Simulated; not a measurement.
# SiH4 (singlet): wB97M-V, B2PLYP, RKS PBE0 over a scan of the distance H1–H2 along a hydrogen transfer, cc-pVTZ, part 3 of 3

Gaussian basis; cc-pVTZ, all electrons in the functionals, frozen cores in the correlation of double hybrids and RPA. Earlier steps stand in the parts before.

**23. RKS PBE0, 0.930 Å**

in.yaml reads:

```yaml
crystal:
  periodic: [false, false, false]
  atoms:
    - {symbol: H, position_ang: [-2.723731, 0.054876, 0.000000]}
    - {symbol: H, position_ang: [-1.793731, 0.054876, 0.000000]}
    - {symbol: Si, position_ang: [0.110269, 0.054876, 0.000000]}
    - {symbol: H, position_ang: [0.722449, -0.819409, 1.090012]}
    - {symbol: H, position_ang: [0.722449, -0.819409, -1.090012]}
basis:
  gaussian: {orbitals: cc-pVTZ}
hamiltonian: {xc: {name: PBE0}}
```

On the command line:

```
$ dft run in.yaml --threads 1 --pin off --events-out ev --progress --plain --max-ram 2393MiB
```

The program printed, shortened:

```text
Functional definition: PBE0
  name "PBE0"
  cite "Adamo & Barone, J. Chem. Phys. 110, 6158 (1999) doi:10.1063/1.478522"
  cite "Perdew, Burke & Ernzerhof, Phys. Rev. Lett. 77, 3865 (1996) doi:10.1103/PhysRevLett.77.3865"
  parent pbe
[...]
524 factors; their error is unknown
[...]
mean field -7935.90319453 eV, -291.6390632505 hartree, gradient 5.8e-6 eV, S^2 0.000000; 0 other end points of the search recorded, 0 dependent functions left out
reference -7935.90321886 eV, -291.6390641449 hartree; 9, 9 occupied and 81, 81 virtual orbitals, 524 factors
Total energy: -7935.90321886 eV, -291.6390641449 hartree
```

It took 0.75 s on 1 thread of Arm Neoverse V2, shared host.

From 0.745 Å: +0.335 eV.

**24. RKS PBE0, 1.023 Å**

in.yaml reads:

```yaml
crystal:
  periodic: [false, false, false]
  atoms:
    - {symbol: H, position_ang: [-2.726650, 0.054876, 0.000000]}
    - {symbol: H, position_ang: [-1.703650, 0.054876, 0.000000]}
    - {symbol: Si, position_ang: [0.107350, 0.054876, 0.000000]}
    - {symbol: H, position_ang: [0.719531, -0.819409, 1.090012]}
    - {symbol: H, position_ang: [0.719531, -0.819409, -1.090012]}
basis:
  gaussian: {orbitals: cc-pVTZ}
hamiltonian: {xc: {name: PBE0}}
```

Launched as before.

The program printed, shortened:

```text
Functional definition: PBE0
  name "PBE0"
  cite "Adamo & Barone, J. Chem. Phys. 110, 6158 (1999) doi:10.1063/1.478522"
  cite "Perdew, Burke & Ernzerhof, Phys. Rev. Lett. 77, 3865 (1996) doi:10.1103/PhysRevLett.77.3865"
  parent pbe
[...]
524 factors; their error is unknown
[...]
mean field -7935.60284171 eV, -291.6280254879 hartree, gradient 1.1e-5 eV, S^2 0.000000; 0 other end points of the search recorded, 0 dependent functions left out
reference -7935.60286526 eV, -291.6280263533 hartree; 9, 9 occupied and 81, 81 virtual orbitals, 524 factors
Total energy: -7935.60286526 eV, -291.6280263533 hartree
```

It took 0.78 s on 1 thread of Arm Neoverse V2, shared host.

From 0.745 Å: +0.635 eV.

**25. RKS PBE0, 1.116 Å**

in.yaml reads:

```yaml
crystal:
  periodic: [false, false, false]
  atoms:
    - {symbol: H, position_ang: [-2.729568, 0.054876, 0.000000]}
    - {symbol: H, position_ang: [-1.613568, 0.054876, 0.000000]}
    - {symbol: Si, position_ang: [0.104432, 0.054876, 0.000000]}
    - {symbol: H, position_ang: [0.716612, -0.819409, 1.090012]}
    - {symbol: H, position_ang: [0.716612, -0.819409, -1.090012]}
basis:
  gaussian: {orbitals: cc-pVTZ}
hamiltonian: {xc: {name: PBE0}}
```

Same command.

The program printed, shortened:

```text
Functional definition: PBE0
  name "PBE0"
  cite "Adamo & Barone, J. Chem. Phys. 110, 6158 (1999) doi:10.1063/1.478522"
  cite "Perdew, Burke & Ernzerhof, Phys. Rev. Lett. 77, 3865 (1996) doi:10.1103/PhysRevLett.77.3865"
  parent pbe
[...]
524 factors; their error is unknown
[...]
mean field -7935.28968987 eV, -291.6165173703 hartree, gradient 9.6e-6 eV, S^2 0.000000; 0 other end points of the search recorded, 0 dependent functions left out
reference -7935.28971276 eV, -291.6165182113 hartree; 9, 9 occupied and 81, 81 virtual orbitals, 524 factors
Total energy: -7935.28971276 eV, -291.6165182113 hartree
```

Run time: 0.78 s. Hardware: 1 thread of Arm Neoverse V2, shared host.

From 0.745 Å: +0.948 eV.

**26. RKS PBE0, 1.209 Å**

in.yaml reads:

```yaml
crystal:
  periodic: [false, false, false]
  atoms:
    - {symbol: H, position_ang: [-2.732487, 0.054876, 0.000000]}
    - {symbol: H, position_ang: [-1.523487, 0.054876, 0.000000]}
    - {symbol: Si, position_ang: [0.101513, 0.054876, 0.000000]}
    - {symbol: H, position_ang: [0.713693, -0.819409, 1.090012]}
    - {symbol: H, position_ang: [0.713693, -0.819409, -1.090012]}
basis:
  gaussian: {orbitals: cc-pVTZ}
hamiltonian: {xc: {name: PBE0}}
```

Launched as before.

The program printed, shortened:

```text
Functional definition: PBE0
  name "PBE0"
  cite "Adamo & Barone, J. Chem. Phys. 110, 6158 (1999) doi:10.1063/1.478522"
  cite "Perdew, Burke & Ernzerhof, Phys. Rev. Lett. 77, 3865 (1996) doi:10.1103/PhysRevLett.77.3865"
  parent pbe
[...]
524 factors; their error is unknown
[...]
mean field -7934.97914285 eV, -291.6051049775 hartree, gradient 1.2e-5 eV, S^2 0.000000; 0 other end points of the search recorded, 0 dependent functions left out
reference -7934.97916543 eV, -291.6051058076 hartree; 9, 9 occupied and 81, 81 virtual orbitals, 524 factors
Total energy: -7934.97916543 eV, -291.6051058076 hartree
```

Wall time 0.78 s (1 thread of Arm Neoverse V2, shared host).

From 0.745 Å: +1.259 eV.

**27. RKS PBE0, 1.301 Å**

in.yaml reads:

```yaml
crystal:
  periodic: [false, false, false]
  atoms:
    - {symbol: H, position_ang: [-2.735374, 0.054876, 0.000000]}
    - {symbol: H, position_ang: [-1.434374, 0.054876, 0.000000]}
    - {symbol: Si, position_ang: [0.098626, 0.054876, 0.000000]}
    - {symbol: H, position_ang: [0.710806, -0.819409, 1.090012]}
    - {symbol: H, position_ang: [0.710806, -0.819409, -1.090012]}
basis:
  gaussian: {orbitals: cc-pVTZ}
hamiltonian: {xc: {name: PBE0}}
```

The command is unchanged.

The program printed, shortened:

```text
Functional definition: PBE0
  name "PBE0"
  cite "Adamo & Barone, J. Chem. Phys. 110, 6158 (1999) doi:10.1063/1.478522"
  cite "Perdew, Burke & Ernzerhof, Phys. Rev. Lett. 77, 3865 (1996) doi:10.1103/PhysRevLett.77.3865"
  parent pbe
[...]
524 factors; their error is unknown
[...]
mean field -7934.66237511 eV, -291.5934639779 hartree, gradient 2.4e-5 eV, S^2 0.000000; 0 other end points of the search recorded, 0 dependent functions left out
reference -7934.66239773 eV, -291.5934648091 hartree; 9, 9 occupied and 81, 81 virtual orbitals, 524 factors
Total energy: -7934.66239773 eV, -291.5934648091 hartree
```

It took 0.75 s on 1 thread of Arm Neoverse V2, shared host.

From 0.745 Å: +1.576 eV.

**28. RKS PBE0, 1.394 Å**

in.yaml reads:

```yaml
crystal:
  periodic: [false, false, false]
  atoms:
    - {symbol: H, position_ang: [-2.738293, 0.054876, 0.000000]}
    - {symbol: H, position_ang: [-1.344293, 0.054876, 0.000000]}
    - {symbol: Si, position_ang: [0.095707, 0.054876, 0.000000]}
    - {symbol: H, position_ang: [0.707888, -0.819409, 1.090012]}
    - {symbol: H, position_ang: [0.707888, -0.819409, -1.090012]}
basis:
  gaussian: {orbitals: cc-pVTZ}
hamiltonian: {xc: {name: PBE0}}
```

Same command.

The program printed, shortened:

```text
Functional definition: PBE0
  name "PBE0"
  cite "Adamo & Barone, J. Chem. Phys. 110, 6158 (1999) doi:10.1063/1.478522"
  cite "Perdew, Burke & Ernzerhof, Phys. Rev. Lett. 77, 3865 (1996) doi:10.1103/PhysRevLett.77.3865"
  parent pbe
[...]
524 factors; their error is unknown
[...]
mean field -7934.29329587 eV, -291.5799005660 hartree, gradient 2.8e-5 eV, S^2 0.000000; 0 other end points of the search recorded, 0 dependent functions left out
reference -7934.29331871 eV, -291.5799014055 hartree; 9, 9 occupied and 81, 81 virtual orbitals, 524 factors
Total energy: -7934.29331871 eV, -291.5799014055 hartree
```

Run time: 0.81 s. Hardware: 1 thread of Arm Neoverse V2, shared host.

From 0.745 Å: +1.945 eV.

**29. The comparison**

No level is safe as a reference over these points; UCCSD(T) serves as a yardstick only. It comes from earlier runs at the same points. Energies in eV, counted from 0.745 Å; blanks weren't run or aren't comparable.

```tsv
level	0.693 Å	0.745 Å	0.838 Å	0.930 Å	1.023 Å	1.116 Å	1.209 Å	1.301 Å	1.394 Å
UCCSD(T)	0.037	0.000	0.142	0.424	0.760	1.070	1.286	1.415	1.545
wB97M-V	0.038	0.000	0.143	0.433	0.790	1.149	1.388	1.527	1.668
B2PLYP	0.040	0.000	0.148	0.450	0.793	1.072	1.244	1.348	1.473
RKS PBE0	0.062	0.000	0.096	0.335	0.635	0.948	1.259	1.576	1.945
```

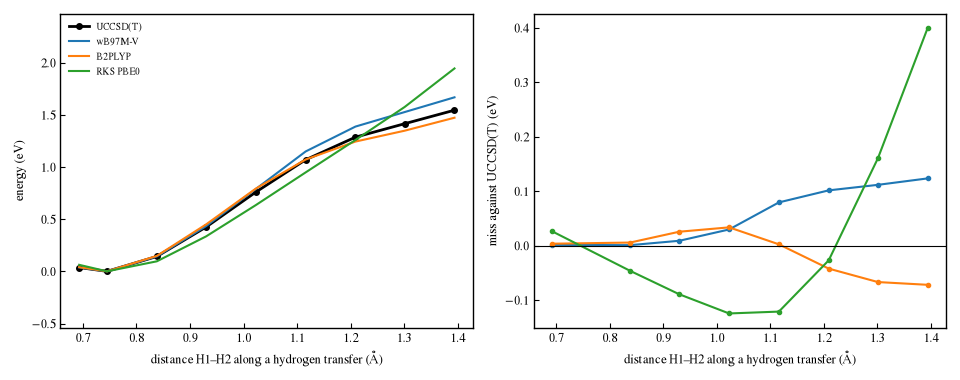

Left: the curves (the axis may cut off levels that run far away). Right: misses against UCCSD(T), in the same colours.

Largest miss and mean time a point (UCCSD(T) took 18 s a point; shared hosts):

```tsv
level	largest miss (eV)	where	time a point
wB97M-V	+0.123	1.394 Å	14 s
B2PLYP	-0.072	1.394 Å	5.4 s
RKS PBE0	+0.400	1.394 Å	0.76 s
```

**30. Summary of results**

This closing draws on all 3 parts.

```
                  quantity                value
span of the UCCSD(T) curve             1.545 eV
     largest miss, wB97M-V  +0.123 eV (1.394 Å)
      largest miss, B2PLYP  -0.072 eV (1.394 Å)
    largest miss, RKS PBE0  +0.400 eV (1.394 Å)
```

What this shows: Of the functionals, B2PLYP keep the smallest largest miss at the points compared (at most 0.072 eV) and RKS PBE0 strays most (0.400 eV, at 1.394 Å). wB97M-V, B2PLYP clearly break the spin symmetry at some points (⟨S²⟩ up to 0.91 above the pure value), so energy there is bought with a mixed spin. Functionals and the yardstick converge differently with the basis, so part of each miss in cc-pVTZ is the basis. The yardstick itself may be off where one determinant is a poor start.
